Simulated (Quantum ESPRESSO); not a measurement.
# BP (F-43m): functionals and potentials for phonons

Wanted: the same phonon run on BP (F-43m) at several levels.

Calculated with Quantum ESPRESSO 7.5; DFT LDA, scalar-relativistic, plane waves, PseudoDojo norm-conserving pseudopotentials.

**What experiment says.**

For BP, zinc blende (metal-flux-grown single crystal, 100 K), “Thermal expansion coefficients of high thermal conducting BAs and BP materials” (2019, arxiv:1906.04101) gives, by single-crystal XRD (Mo K-alpha): lattice constant a (cubic a at 100 K) 4.5383 ± 0.0008 Å.

For BP, zinc blende (synthetic BP; powder or crystal not specified, 300 K), “Boron phosphide under pressure: in situ study by Raman scattering and X-ray diffraction” (2015, arxiv:1505.05714) gives, by Raman scattering, 514.5 nm, backscattering: Raman mode (TO at Gamma (T2), ambient spectrum) 794 cm⁻¹ [very weak band; the pressure fit in the same paper quotes about 797 cm-1].

**1. The starting structure**

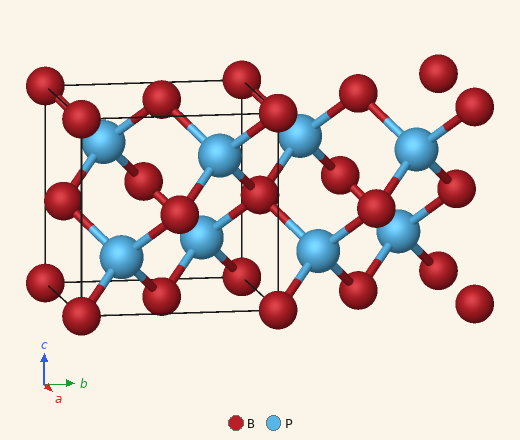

The cell as given, slightly off an axis (boron red, phosphorus blue). 1×2×1 cells are drawn. This picture shows the conventional cell, with its axes. Bonds to atoms that aren't drawn are left out. Some periodic images of atoms are drawn too.

**2. A first look**

A cheap run with smearing and empty bands tells whether the crystal has a gap, which decides between fixed occupations and smearing later on.

probe.in reads:

```
 &control
    calculation='scf',
    prefix='x',
    outdir='./tmp',
    pseudo_dir='./pseudo',
    tprnfor=.true.,
    tstress=.true.,
    verbosity='high',
 /
 &system
    ibrav=0,
    nat=2,
    ntyp=2,
    ecutwfc=76.0,
    occupations='smearing',
    smearing='gaussian',
    degauss=0.01,
 /
 &electrons
    conv_thr=1.0d-07,
    mixing_beta=0.7,
    electron_maxstep=100,
 /
ATOMIC_SPECIES
 B      10.8100  B.upf
 P      30.9738  P.upf
CELL_PARAMETERS angstrom
     0.000000000    2.269000000    2.269000000
     2.269000000    0.000000000    2.269000000
     2.269000000    2.269000000    0.000000000
ATOMIC_POSITIONS crystal
 B      0.000000000   0.000000000   0.000000000
 P      0.250000000   0.250000000   0.250000000
K_POINTS automatic
 6 6 6 0 0 0
```

Started as:

```sh
$ OMP_NUM_THREADS=1 mpirun -n 4 pw.x -nk 4 -in probe.in > probe.out
```

What it wrote:

```text
[banners, grids, parts of the stress and lines that vanish by symmetry left out]
Program PWSCF v.7.5
     Message from routine setup:
     using ibrav=0 with symmetry is DISCOURAGED, use correct ibrav instead
[...]
kinetic-energy cutoff     =      76.0000  Ry
     charge density cutoff     =     304.0000  Ry
     scf convergence threshold =      1.0E-07
[...]
Exchange-correlation= SLA  PW   NOGX NOGC
                           (   1   4   0   0   0   0   0)
[...]
24 Sym. Ops. (no inversion) found
[...]
(     0          1          0      )
                  (     0          0          1      )
[...]
( -0.0000000  1.0000000  0.0000000 )
                  ( -0.0000000  0.0000000  1.0000000 )
[...]
(     1          0         -1      )
                  (     0          0         -1      )
[...]
(  0.0000000  1.0000000 -0.0000000 )
[...]
(     1         -1          0      )
                  (     0         -1          0      )
[...]
(  0.0000000 -0.0000000  1.0000000 )
                  (  0.0000000 -1.0000000  0.0000000 )
[...]
number of k points=    16  Gaussian smearing, width (Ry)=  0.0100
[...]
End of self-consistent calculation
[...]
the Fermi energy is     9.6465 ev
!    total energy              =     -19.88979683 Ry
[...]
convergence has been achieved in   6 iterations
[...]
atom    1 type  1   force =     0.00000000    0.00000000    0.00000000
     atom    2 type  2   force =     0.00000000    0.00000000    0.00000000
[...]
Total force =     0.000000     Total SCF correction =     0.000000
[...]
total   stress  (Ry/bohr**3)                   (kbar)     P=      -54.67
[...]
XML data file, charge density, pseudopotentials, collected wavefunctions

   JOB DONE.
```

Run time: 1.6 s. Hardware: 4 MPI ranks of Arm Neoverse V1, shared host.

Read from the output:

```yaml
volume_per_atom: 11.68 Å³
pressure: -5.467 GPa
gap_on_the_k_mesh: 1.315 eV
```

A gap of 1.3 eV opens on this mesh, so the crystal is taken as an insulator; the start stands at -5.5 GPa.

**3. Relaxing the cell and atoms**

The relaxation runs at a cutoff a fifth above that of the response, since stress converges more slowly with the basis than frequencies do. Forces and stress are brought to rest with tight thresholds.

relax.in reads:

```
 &control
    calculation='vc-relax',
    prefix='x',
    outdir='./tmp',
    pseudo_dir='./pseudo',
    tprnfor=.true.,
    tstress=.true.,
    forc_conv_thr=2.0d-05,
    etot_conv_thr=1.0d-07,
    nstep=40,
 /
 &system
    ibrav=0,
    nat=2,
    ntyp=2,
    ecutwfc=91,
    occupations='fixed',
    nbnd=6,
 /
 &electrons
    conv_thr=1.0d-11,
    mixing_beta=0.7,
    electron_maxstep=100,
 /
 &ions
 /
 &cell
    press_conv_thr=0.2,
 /
ATOMIC_SPECIES
 B      10.8100  B.upf
 P      30.9738  P.upf
CELL_PARAMETERS angstrom
     0.000000000    2.269000000    2.269000000
     2.269000000    0.000000000    2.269000000
     2.269000000    2.269000000    0.000000000
ATOMIC_POSITIONS crystal
 B      0.000000000   0.000000000   0.000000000
 P      0.250000000   0.250000000   0.250000000
K_POINTS automatic
 8 8 8 0 0 0
```

Started as:

```sh
$ OMP_NUM_THREADS=1 mpirun -n 4 pw.x -nk 4 -in relax.in > relax.out
```

What it wrote:

```text
[banners, grids, parts of the stress and lines that vanish by symmetry left out]
[banner, memory and clock lines left out]
Program PWSCF v.7.5

[...]
kinetic-energy cutoff     =      91.0000  Ry
     charge density cutoff     =     364.0000  Ry
     scf convergence threshold =      1.0E-11
[...]
energy convergence thresh.=      1.0E-07
     force convergence thresh. =      2.0E-05
     press convergence thresh. =      2.0E-01
     Exchange-correlation= SLA  PW   NOGX NOGC
                           (   1   4   0   0   0   0   0)
[...]
24 Sym. Ops. (no inversion) found
[...]
number of k points=    29
[...]
End of self-consistent calculation
[...]
highest occupied, lowest unoccupied level (ev):     9.0229   10.2527
!    total energy              =     -19.89097727 Ry
[...]
convergence has been achieved in  10 iterations
[...]
atom    1 type  1   force =     0.00000000    0.00000000    0.00000000
     atom    2 type  2   force =    -0.00000000   -0.00000000   -0.00000000
     Total force =     0.000000     Total SCF correction =     0.000000
[...]
total   stress  (Ry/bohr**3)                   (kbar)     P=      -55.37
[...]
number of bfgs steps    =   0
[...]
CELL_PARAMETERS (angstrom)
[...]
ATOMIC_POSITIONS (crystal)
B                0.0000000000        0.0000000000        0.0000000000
P                0.2500000000        0.2500000000        0.2500000000
[...]
New effective cutoffs (rho, wfc):  369.82   92.73
[...]
End of self-consistent calculation
[...]
highest occupied, lowest unoccupied level (ev):     9.4089   10.6106
!    total energy              =     -19.89196255 Ry
[...]
convergence has been achieved in   7 iterations
[...]
atom    1 type  1   force =     0.00000000    0.00000000    0.00000000
     atom    2 type  2   force =    -0.00000000   -0.00000000    0.00000000
     Total force =     0.000000     Total SCF correction =     0.000000
[...]
total   stress  (Ry/bohr**3)                   (kbar)     P=       -9.32
[...]
number of bfgs steps    =   1
[...]
CELL_PARAMETERS (angstrom)
[...]
ATOMIC_POSITIONS (crystal)
B                0.0000000000        0.0000000000        0.0000000000
P                0.2500000000        0.2500000000        0.2500000000
[...]
New effective cutoffs (rho, wfc):  371.22   93.08
[...]
End of self-consistent calculation
[...]
highest occupied, lowest unoccupied level (ev):     9.4865   10.6826
!    total energy              =     -19.89198868 Ry
[...]
convergence has been achieved in   9 iterations
[...]
atom    1 type  1   force =     0.00000000    0.00000000    0.00000000
     atom    2 type  2   force =    -0.00000000   -0.00000000    0.00000000
     Total force =     0.000000     Total SCF correction =     0.000000
[...]
total   stress  (Ry/bohr**3)                   (kbar)     P=        0.45
[...]
number of bfgs steps    =   2
[...]
CELL_PARAMETERS (angstrom)
[...]
ATOMIC_POSITIONS (crystal)
B                0.0000000000        0.0000000000        0.0000000000
P                0.2500000000        0.2500000000        0.2500000000
[...]
New effective cutoffs (rho, wfc):  371.15   93.06
[...]
End of self-consistent calculation
[...]
highest occupied, lowest unoccupied level (ev):     9.4830   10.6793
!    total energy              =     -19.89198874 Ry
[...]
convergence has been achieved in   6 iterations
[...]
atom    1 type  1   force =     0.00000000   -0.00000000   -0.00000000
     atom    2 type  2   force =     0.00000000   -0.00000000   -0.00000000
     Total force =     0.000000     Total SCF correction =     0.000000
[...]
total   stress  (Ry/bohr**3)                   (kbar)     P=       -0.00
[...]
bfgs converged in   4 scf cycles and   3 bfgs steps
[...]
End of BFGS Geometry Optimization
     Final enthalpy           =     -19.8919887407 Ry
     File ./tmp/x.bfgs deleted, as requested
[...]
CELL_PARAMETERS (angstrom)
[...]
ATOMIC_POSITIONS (crystal)
B                0.0000000000        0.0000000000        0.0000000000
P                0.2500000000        0.2500000000        0.2500000000
[...]
Final scf calculation at the relaxed structure.
[...]
kinetic-energy cutoff     =      91.0000  Ry
     charge density cutoff     =     364.0000  Ry
     scf convergence threshold =      1.0E-13
[...]
press convergence thresh. =      2.0E-01
     Exchange-correlation= SLA  PW   NOGX NOGC
                           (   1   4   0   0   0   0   0)
[...]
24 Sym. Ops. (no inversion) found
[...]
number of k points=    29
[...]
c_bands:  1 eigenvalues not converged
     c_bands:  1 eigenvalues not converged
     c_bands:  1 eigenvalues not converged
     c_bands:  1 eigenvalues not converged
[...]
End of self-consistent calculation
[...]
highest occupied, lowest unoccupied level (ev):     9.4830   10.6793
!    total energy              =     -19.89198659 Ry
[...]
convergence has been achieved in  11 iterations
[...]
atom    1 type  1   force =    -0.00000000   -0.00000000    0.00000000
     atom    2 type  2   force =     0.00000000    0.00000000    0.00000000
     Total force =     0.000000     Total SCF correction =     0.000000
[...]
total   stress  (Ry/bohr**3)                   (kbar)     P=       -0.01
[...]
XML data file, charge density, pseudopotentials, collected wavefunctions
```

Run time: 12 s. Hardware: 4 MPI ranks; 47 s of CPU time.

The steps of the relaxation:

```
step  energy less that of the first step (eV)  largest force (eV/Å)  pressure (GPa)  volume (Å³)
   1                                   0.0000                0.0000           -5.54        23.36
   2                                  -0.0134                0.0000           -0.93        22.71
   3                                  -0.0138                0.0000            0.04        22.58
   4                                  -0.0138                0.0000            0.00        22.59
   5                                  -0.0137                0.0000            0.00        22.59
```

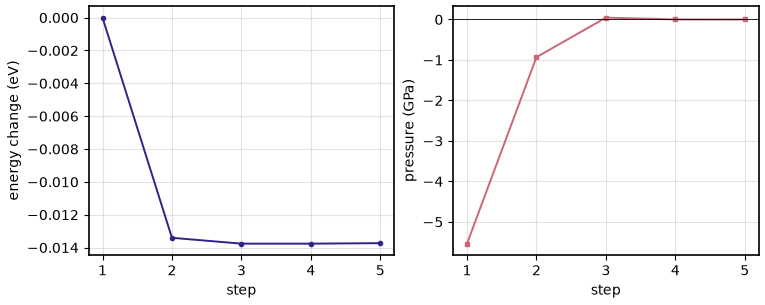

Energy and pressure along the relaxation.

```
conventional cell, symmetrised  before  after  change
                         a (Å)   4.538  4.487  -1.1 %
                         b (Å)   4.538  4.487  -1.1 %
                         c (Å)   4.538  4.487  -1.1 %
              volume (Å³/atom)   11.68  11.29  -3.3 %
```

The relaxed structure:

```cif
data_structure
_symmetry_space_group_name_H-M 'P 1'
_symmetry_Int_Tables_number 1
_cell_length_a 3.1730
_cell_length_b 3.1730
_cell_length_c 3.1730
_cell_angle_alpha 60.000
_cell_angle_beta 60.000
_cell_angle_gamma 60.000
_cell_volume 22.59
loop_
_atom_site_label
_atom_site_type_symbol
_atom_site_fract_x
_atom_site_fract_y
_atom_site_fract_z
_atom_site_occupancy
B1 B 0.00000 0.00000 0.00000 1
P2 P 0.25000 0.25000 0.25000 1
```

The last row of the table of steps is pw.x's closing run on a basis chosen anew for the final cell, so its energy can jump.

Numbers from this step:

```
volume per atom   : 11.29 Å³
pressure          : -0.001 GPa
gap on the k-mesh : 1.196 eV
```

The volume changes by -3.3 % from the cell with which this run began.

**4. Self-consistent run for the response**

The response is built on this ground state, so it is converged far tighter than an energy would need. With a gap, occupations are fixed, which also allows the response to an electric field.

scf.in reads:

```
 &control
    calculation='scf',
    prefix='x',
    outdir='./tmp',
    pseudo_dir='./pseudo',
    tprnfor=.true.,
    tstress=.true.,
 /
 &system
    ibrav=0,
    nat=2,
    ntyp=2,
    ecutwfc=76.0,
    occupations='fixed',
    nbnd=6,
 /
 &electrons
    conv_thr=1.0d-12,
    mixing_beta=0.7,
    electron_maxstep=100,
 /
ATOMIC_SPECIES
 B      10.8100  B.upf
 P      30.9738  P.upf
CELL_PARAMETERS angstrom
     0.000000000    2.243617474    2.243617474
     2.243617474    0.000000000    2.243617474
     2.243617474    2.243617474    0.000000000
ATOMIC_POSITIONS crystal
 B      0.000000000   0.000000000   0.000000000
 P      0.250000000   0.250000000   0.250000000
K_POINTS automatic
 8 8 8 0 0 0
```

Started as:

```sh
$ OMP_NUM_THREADS=1 mpirun -n 4 pw.x -nk 4 -in scf.in > scf.out
```

What it wrote:

```text
[banners, grids, parts of the stress and lines that vanish by symmetry left out]
[banner, memory and clock lines left out]
Program PWSCF v.7.5

[...]
kinetic-energy cutoff     =      76.0000  Ry
     charge density cutoff     =     304.0000  Ry
     scf convergence threshold =      1.0E-12
[...]
Exchange-correlation= SLA  PW   NOGX NOGC
                           (   1   4   0   0   0   0   0)
[...]
24 Sym. Ops. (no inversion) found
[...]
number of k points=    29
[...]
End of self-consistent calculation
[...]
highest occupied, lowest unoccupied level (ev):     9.4832   10.6794
!    total energy              =     -19.89193133 Ry
[...]
convergence has been achieved in  10 iterations
[...]
atom    1 type  1   force =    -0.00000000    0.00000000   -0.00000000
     atom    2 type  2   force =     0.00000000   -0.00000000   -0.00000000
     Total force =     0.000000     Total SCF correction =     0.000000
[...]
total   stress  (Ry/bohr**3)                   (kbar)     P=       -0.44
[...]
XML data file, charge density, pseudopotentials, collected wavefunctions
```

Wall time 2.8 s (4 MPI ranks).

Numbers from this step:

* pressure: -0.04400 GPa

The cell stands at -0.044 GPa, close enough for phonons.

[end of part 1 of 4]

[Host names and launcher messages were left out of these logs when they were recorded.]

[Logs are printed without paths, hosts, clocks, repeated set-up lines and the standing remarks that a program may print on its own settings, such as how far it seeks lower states.]

[Hosts, paths, dates, database ids (printed as entryN), source tags and the programs' standing remarks are cut or masked in the printed files.]
